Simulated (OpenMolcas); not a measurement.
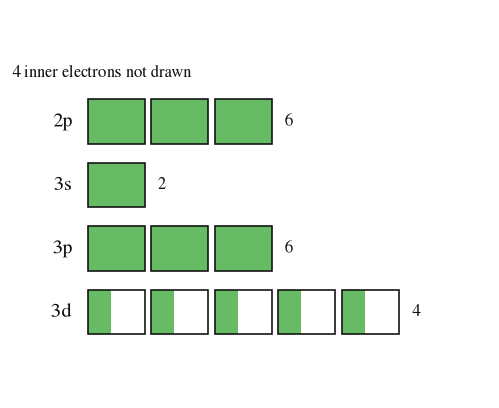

The outer shells of the leading configuration of the lowest level: a box for each of the 2l + 1 orbitals, shaded by the share of the shell that is filled, with the electron count at the right.

**Mn³⁺: multiconfigurational calculation (part 1 of 2)**

- system: Mn³⁺, among 4 point charges of −2 e at 2.13 Å, square (D4h), whose field is part of the energies.
- method: state-averaged CASSCF, active space 4 electrons in the shell 3d, basis ANO-RCC-VDZP, DKH2 scalar Hamiltonian, spin-orbit coupling by RASSI with atomic mean-field integrals (OpenMolcas)

## Key numbers

- outcome: converged
- energy of the lowest spin-free term: −1161.40115 hartree
- energy of the lowest spin-orbit level: −1161.40156 hartree
- largest spread among components of a term: 0.0 cm⁻¹
- hardware: 1 thread of Arm Neoverse V1, 24 GiB of memory available, shared host
- wall time: 23 s
- peak memory: 0.35 GiB

## Remarks

Without dynamic correlation the splittings between terms come out too large, often by 20 to 50 %. Limits: point charges lack covalency, field too small at true ligand charges; small active space favours high spin, ground spin may be wrong.

## The input
```
&GATEWAY
Coord
1

Mn 0.0 0.0 0.0
Basis=ANO-RCC-VDZP
Group=XYZ
NoMove
AngMom=0.0 0.0 0.0
AMFI
XField
2 Angstrom 0
2.130000 0.000000 0.000000 -2.000000
0.000000 2.130000 0.000000 -2.000000
&SEWARD
&RASSCF
FileOrb=start.orb
Symmetry=1
Spin=5
nActEl=4 0 0
Inactive=3 6
Ras2=5 0
CIRoot=5 5 1
SDav=5
CIMx=300
Iter=120 100
PrWF=0.3
OrbListing=Nothing
MaxOrb=0
>>> COPY $Project.JobIph JOB001
&RASSCF
FileOrb=start.orb
Symmetry=1
Spin=3
nActEl=4 0 0
Inactive=3 6
Ras2=5 0
CIRoot=45 45 1
SDav=45
CIMx=300
Iter=120 100
PrWF=0.3
OrbListing=Nothing
MaxOrb=0
>>> COPY $Project.JobIph JOB002
&RASSCF
FileOrb=start.orb
Symmetry=1
Spin=1
nActEl=4 0 0
Inactive=3 6
Ras2=5 0
CIRoot=50 50 1
SDav=50
CIMx=300
Iter=120 100
PrWF=0.3
OrbListing=Nothing
MaxOrb=0
>>> COPY $Project.JobIph JOB003
&RASSI
NrOfJobIphs=3 5 45 50
1 2 3 4 5
1 2 3 4 5 6 7 8 9 10 11 12 13 14 15 16 17 18 19 20 21 22 23 24 25 26 27
28 29 30 31 32 33 34 35 36 37 38 39 40 41 42 43 44 45
1 2 3 4 5 6 7 8 9 10 11 12 13 14 15 16 17 18 19 20 21 22 23 24 25 26 27
28 29 30 31 32 33 34 35 36 37 38 39 40 41 42 43 44 45 46 47 48 49 50
IphNames
JOB001
JOB002
JOB003
EJob
SpinOrbit
DIPRint=1.0
SOCoupling=1000.0
Subsets=2
Property=9
'ANGMOM' 1 'ANGMOM' 2 'ANGMOM' 3 'MLTPL  1' 1 'MLTPL  1' 2 'MLTPL  1' 3
'AMFI' 1 'AMFI' 2 'AMFI' 3
SOProperty=3
'ANGMOM' 1 'ANGMOM' 2 'ANGMOM' 3
```

The file start.orb holds starting orbitals from an earlier step. A driver script formed the levels outside the program, from RASSI's spin-orbit matrix and the active-space energies, averaged over the components of each term or state.

Run as:
```bash
OMP_NUM_THREADS=1 MOLCAS_MEM=1689 MOLCAS_PROJECT=a pymolcas a.inp > a.log  # once for each step of the input, in one work folder
```

## The program's output (extracts)
```
--- SEWARD ---
Basis set label: MN.ANO-RCC...5S4P2D1F.

      Electronic valence basis set:
      ------------------
      Associated Effective Charge  25.000000 au
      Associated Actual Charge     25.000000 au
      Nuclear Model: Point charge

      Shell  nPrim  nBasis  Cartesian Spherical Contaminant
         s      21       5        X
         p      15       4        X
         d      10       2                 X
         f       6       1                 X
                  Relativistic Douglas-Kroll-Hess integrals:
                    - DKH order of Hamiltonian: 2
                    - DKH order of Properties : 0
                  Atomic mean-field integrals
--- RASSCF ---
Wave function specifications:
      -----------------------------

      Number of closed shell electrons          18
      Number of electrons in active shells       4
      Max number of holes in RAS1 space          0
      Max nr of electrons in RAS3 space          0
      Number of inactive orbitals                9
      Number of active orbitals                  5
      Number of secondary orbitals              20
      Spin quantum number                      2.0
      State symmetry                             1
Orbital specifications:
      -----------------------

      Symmetry species                           1   2
                                                ag  au
      Frozen orbitals                            0   0
      Inactive orbitals                          3   6
      Active orbitals                            5   0
      RAS1 orbitals                              0   0
      RAS2 orbitals                              5   0
      RAS3 orbitals                              0   0
      Secondary orbitals                         7  13
      Deleted orbitals                           0   0
      Number of basis functions                 15  19
      Number of CSFs                             5
      Number of root(s) required                 5
      Iter CI   SX   CI       RASSCF       Energy    max ROT     max BLB   max BLB  Level Ln srch  Step   QN
          iter iter root      energy       change     param      element    value   shift minimum  type update
 Nr of preliminary CI iterations:   1
      Total energies have been shifted. Add                -1000.00 au
        1   1    7    0  -161.18490947    0.00E+00  -1.93E-01*   5  11 2 -3.46E-01*  0.00   0.00    SX    NO
        2   1    7    0  -161.34485650   -1.60E-01* -6.94E-02    6  12 2  2.36E-01*  0.22   0.00    SX    NO
        3   1    7    0  -161.36689091   -2.20E-02* -3.50E-02    5  11 2 -8.00E-02*  0.07   0.00    SX    NO
        4   1    6    0  -161.37062191   -3.73E-03* -1.97E-02    6  12 2  4.64E-02*  0.14   0.00    SX    NO
        5   1    6    0  -161.37182529   -1.20E-03* -7.78E-03    4  10 2 -2.39E-02*  0.10   0.65    QN   YES
        6   1    5    0  -161.37229796   -4.73E-04*  5.09E-04    5  11 2 -6.73E-04*  0.12   1.02    QN   YES
        7   1    5    0  -161.37229830   -3.41E-07*  1.89E-04    6  10 1  1.33E-04*  0.12   0.77    QN   YES
        8   1    4    0  -161.37229835   -4.76E-08* -7.80E-06    6  12 2  1.44E-05   0.12   0.97    QN   YES
        9   1    2    0  -161.37229835   -1.55E-10   2.85E-07    4  10 2 -1.79E-06   0.12   0.98    QN   YES
      Convergence after  9 iterations
       10   1    2    0  -161.37229835   -1.36E-12   2.85E-07    5  11 2 -2.22E-07   0.12   0.98    QN   YES
      Natural orbitals and occupation numbers for root  1
      sym 1:   1.000000   1.000000   1.000000  -0.000000   1.000000
      Natural orbitals and occupation numbers for root  2
      sym 1:   0.000000   1.000000   1.000000   1.000000   1.000000
      Natural orbitals and occupation numbers for root  3
      sym 1:   1.000000  -0.000000   1.000000   1.000000   1.000000
::    RASSCF root number  1 Total energy:  -1161.40114997
::    RASSCF root number  2 Total energy:  -1161.39039011
::    RASSCF root number  3 Total energy:  -1161.35994937
::    RASSCF root number  4 Total energy:  -1161.35994937
::    RASSCF root number  5 Total energy:  -1161.35005291
--- RASSCF ---
Wave function specifications:
      -----------------------------

      Number of closed shell electrons          18
      Number of electrons in active shells       4
      Max number of holes in RAS1 space          0
      Max nr of electrons in RAS3 space          0
      Number of inactive orbitals                9
      Number of active orbitals                  5
      Number of secondary orbitals              20
      Spin quantum number                      1.0
      State symmetry                             1
Orbital specifications:
      -----------------------

      Symmetry species                           1   2
                                                ag  au
      Frozen orbitals                            0   0
      Inactive orbitals                          3   6
      Active orbitals                            5   0
      RAS1 orbitals                              0   0
      RAS2 orbitals                              5   0
      RAS3 orbitals                              0   0
      Secondary orbitals                         7  13
      Deleted orbitals                           0   0
      Number of basis functions                 15  19
      Number of CSFs                            45
      Number of root(s) required                45
      Iter CI   SX   CI       RASSCF       Energy    max ROT     max BLB   max BLB  Level Ln srch  Step   QN
          iter iter root      energy       change     param      element    value   shift minimum  type update
 Nr of preliminary CI iterations:   1
      Total energies have been shifted. Add                -1000.00 au
        1   1    6    0  -161.20864033    0.00E+00   1.79E-02    4  11 1 -1.76E-02*  0.10   0.00    SX    NO
        2   1    6    0  -161.20967354   -1.03E-03* -7.37E-03    5  11 2 -2.06E-02*  0.07   0.00    SX    NO
        3   1    6    0  -161.20983158   -1.58E-04* -5.33E-03    4  12 2  8.87E-03*  0.09   0.00    SX    NO
        4   1    6    0  -161.20988245   -5.09E-05* -3.31E-03    4  12 2 -5.59E-03*  0.08   0.00    SX    NO
        5   1    6    0  -161.20989942   -1.70E-05* -1.29E-03    4  12 2  3.19E-03*  0.08   0.63    QN   YES
        6   1    4    0  -161.20990847   -9.05E-06*  2.48E-05    6  10 2  1.92E-05   0.08   1.01    QN   YES
        7   1    4    0  -161.20990847   -8.32E-10  -8.57E-06    6  10 1 -5.33E-06   0.08   0.80    QN   YES
      Convergence after  7 iterations
        8   1    4    0  -161.20990847   -8.73E-11  -8.57E-06    6  10 2 -7.15E-07   0.08   0.80    QN   YES
      Natural orbitals and occupation numbers for root  1
      sym 1:   1.020189   0.979658   0.979532   0.040963   0.979658
      Natural orbitals and occupation numbers for root  2
      sym 1:   0.968660   0.725658   1.251566   0.091293   0.962824
      Natural orbitals and occupation numbers for root  3
      sym 1:   0.968660   0.962824   1.251566   0.091293   0.725658
::    RASSCF root number  1 Total energy:  -1161.28862287
::    RASSCF root number  2 Total energy:  -1161.28834937
::    RASSCF root number  3 Total energy:  -1161.28834937
::    RASSCF root number  4 Total energy:  -1161.28566706
::    RASSCF root number  5 Total energy:  -1161.27941871
::    RASSCF root number  6 Total energy:  -1161.27941871
::    RASSCF root number  7 Total energy:  -1161.27896440
::    RASSCF root number  8 Total energy:  -1161.27785514
::    RASSCF root number  9 Total energy:  -1161.27618893
::    RASSCF root number 10 Total energy:  -1161.26698444
::    RASSCF root number 11 Total energy:  -1161.26698444
::    RASSCF root number 12 Total energy:  -1161.26619953
::    RASSCF root number 13 Total energy:  -1161.26044467
::    RASSCF root number 14 Total energy:  -1161.25989965
::    RASSCF root number 15 Total energy:  -1161.25989965
::    RASSCF root number 16 Total energy:  -1161.25743896
::    RASSCF root number 17 Total energy:  -1161.25532621
::    RASSCF root number 18 Total energy:  -1161.25532621
::    RASSCF root number 19 Total energy:  -1161.24726883
::    RASSCF root number 20 Total energy:  -1161.24590822
::    RASSCF root number 21 Total energy:  -1161.24468815
::    RASSCF root number 22 Total energy:  -1161.24468815
::    RASSCF root number 23 Total energy:  -1161.23986645
::    RASSCF root number 24 Total energy:  -1161.23895914
::    RASSCF root number 25 Total energy:  -1161.23895914
::    RASSCF root number 26 Total energy:  -1161.23533230
::    RASSCF root number 27 Total energy:  -1161.22772721
::    RASSCF root number 28 Total energy:  -1161.22503235
::    RASSCF root number 29 Total energy:  -1161.22403639
::    RASSCF root number 30 Total energy:  -1161.22403639
--- RASSCF ---
Wave function specifications:
      -----------------------------

      Number of closed shell electrons          18
      Number of electrons in active shells       4
      Max number of holes in RAS1 space          0
      Max nr of electrons in RAS3 space          0
      Number of inactive orbitals                9
      Number of active orbitals                  5
      Number of secondary orbitals              20
      Spin quantum number                      0.0
      State symmetry                             1
Orbital specifications:
      -----------------------

      Symmetry species                           1   2
                                                ag  au
      Frozen orbitals                            0   0
      Inactive orbitals                          3   6
      Active orbitals                            5   0
      RAS1 orbitals                              0   0
      RAS2 orbitals                              5   0
      RAS3 orbitals                              0   0
      Secondary orbitals                         7  13
      Deleted orbitals                           0   0
      Number of basis functions                 15  19
      Number of CSFs                            50
      Number of root(s) required                50
      Iter CI   SX   CI       RASSCF       Energy    max ROT     max BLB   max BLB  Level Ln srch  Step   QN
          iter iter root      energy       change     param      element    value   shift minimum  type update
 Nr of preliminary CI iterations:   1
      Total energies have been shifted. Add                -1000.00 au
        1   1    6    0  -161.12934999    0.00E+00  -8.97E-03    4  11 1 -8.66E-03*  0.08   0.00    SX    NO
        2   1    6    0  -161.12960549   -2.55E-04* -4.02E-03    6  10 2 -1.06E-02*  0.06   0.00    SX    NO
        3   1    6    0  -161.12964755   -4.21E-05* -2.86E-03    4  12 2  4.78E-03*  0.07   0.00    SX    NO
        4   1    6    0  -161.12966176   -1.42E-05* -1.78E-03    4  12 2 -3.06E-03*  0.07   0.00    SX    NO
        5   1    6    0  -161.12966678   -5.03E-06* -6.95E-04    4  12 2  1.80E-03*  0.07   0.62    QN   YES
        6   1    3    0  -161.12966964   -2.86E-06*  8.75E-06    5  11 2  5.00E-06   0.07   1.00    QN   YES
        7   1    3    0  -161.12966964   -9.87E-11  -2.67E-06    6  10 1 -1.64E-06   0.07   0.82    QN   YES
      Convergence after  7 iterations
        8   1    3    0  -161.12966964   -8.41E-12  -2.67E-06    6  10 2 -2.00E-07   0.07   0.82    QN   YES
      Natural orbitals and occupation numbers for root  1
      sym 1:   0.185237   1.118586   0.911931   0.665661   1.118586
      Natural orbitals and occupation numbers for root  2
      sym 1:   0.763133   0.985116   1.017367   0.084239   1.150145
      Natural orbitals and occupation numbers for root  3
      sym 1:   0.084239   1.150145   0.763133   1.017367   0.985116
::    RASSCF root number  1 Total energy:  -1161.23921275
::    RASSCF root number  2 Total energy:  -1161.23820936
::    RASSCF root number  3 Total energy:  -1161.23820936
::    RASSCF root number  4 Total energy:  -1161.23689305
::    RASSCF root number  5 Total energy:  -1161.22674968
::    RASSCF root number  6 Total energy:  -1161.22380202
::    RASSCF root number  7 Total energy:  -1161.22380202
::    RASSCF root number  8 Total energy:  -1161.22141041
::    RASSCF root number  9 Total energy:  -1161.22133507
::    RASSCF root number 10 Total energy:  -1161.21533961
::    RASSCF root number 11 Total energy:  -1161.21404144
::    RASSCF root number 12 Total energy:  -1161.21404144
::    RASSCF root number 13 Total energy:  -1161.21371897
::    RASSCF root number 14 Total energy:  -1161.20768649
::    RASSCF root number 15 Total energy:  -1161.20713707
::    RASSCF root number 16 Total energy:  -1161.20514853
::    RASSCF root number 17 Total energy:  -1161.20432890
::    RASSCF root number 18 Total energy:  -1161.20432890
::    RASSCF root number 19 Total energy:  -1161.20101725
::    RASSCF root number 20 Total energy:  -1161.20101725
::    RASSCF root number 21 Total energy:  -1161.19261940
::    RASSCF root number 22 Total energy:  -1161.19220310
::    RASSCF root number 23 Total energy:  -1161.18376719
::    RASSCF root number 24 Total energy:  -1161.17026441
::    RASSCF root number 25 Total energy:  -1161.17026441
::    RASSCF root number 26 Total energy:  -1161.17025063
::    RASSCF root number 27 Total energy:  -1161.16765526
::    RASSCF root number 28 Total energy:  -1161.15836996
::    RASSCF root number 29 Total energy:  -1161.15413068
::    RASSCF root number 30 Total energy:  -1161.14212079
```

(Continued in part 2.)
